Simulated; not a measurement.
# SrMn2As2: the cost of one run

Program: an electronic-structure code. Level of theory: DFT r²SCAN, scalar-relativistic, plane waves, PAW. These are calculated values, not measurements.

### Step 1. The system as given

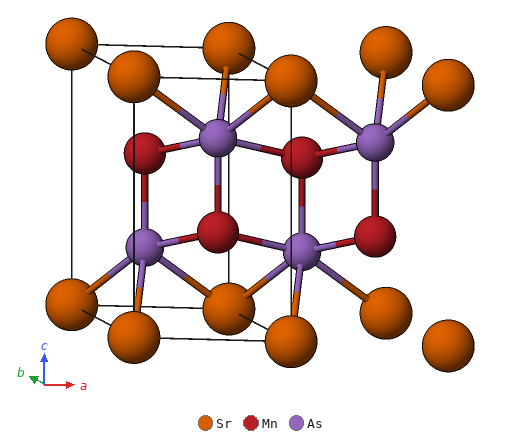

The starting structure, seen slightly off an axis (strontium orange, manganese red, arsenic purple). 2×1×1 cells are drawn. Atoms on the faces are drawn again on the opposite ones.

Coordinates:

```xyz
5
Lattice="4.3524 0.0000 0.0000 -2.1762 3.7693 0.0000 0.0000 0.0000 7.3573" Properties=species:S:1:pos:R:3 pbc="T T T"
Sr    0.0000    0.0000    0.0000
Mn    2.1762    1.2564    2.7396
Mn    0.0000    2.5128    4.6177
As    2.1762    1.2564    5.3935
As    0.0000    2.5128    1.9637
```

This cell comes from an earlier session at r²SCAN: 24.139 Å³/atom at 0.06 GPa, on a 12×12×6 mesh.

### Step 2. Antiferromagnetic, in the cell as typed

The input, input.yaml:

```yaml
crystal:
  lattice:
    - [4.3523599752, 0.0, 0.0]
    - [-2.1761799876, 3.7692543049, 0.0]
    - [0.0, 0.0, 7.3572691669]
  atoms:
    - { symbol: Sr, position: [0.0, 0.0, 0.0] }
    - { symbol: Mn, position: [0.6666666667, 0.3333333333, 0.3723659378], spin: 3.5 }
    - { symbol: Mn, position: [0.3333333333, 0.6666666667, 0.6276340622], spin: -3.5 }
    - { symbol: As, position: [0.6666666667, 0.3333333333, 0.7330899038] }
    - { symbol: As, position: [0.3333333333, 0.6666666667, 0.2669100962] }
basis:
  ecutwfc: 500
  ecutrho_ratio: 4
kpoints:
  mp_grid: { grid: [12, 12, 6] }
hamiltonian:
  xc: r2scan
scf:
  occupations: { method: gaussian, width: 0.05 }
  lower_state_search: "off"
output:
  forces: true
  stress: true
  eigenvalues: true
  populations: true
magnetization:
  spin_polarized: true
```

Started as:

```sh
dft run input.yaml --threads 2 --pin off --max-ram 5120MiB --backend cpu --events-out ev --progress --plain --runs-dir out
```

What time and memory should one allow on 2 threads of Intel Xeon at 2.70GHz, shared host?

About 2.4 min, with a peak of 1.4 GiB.
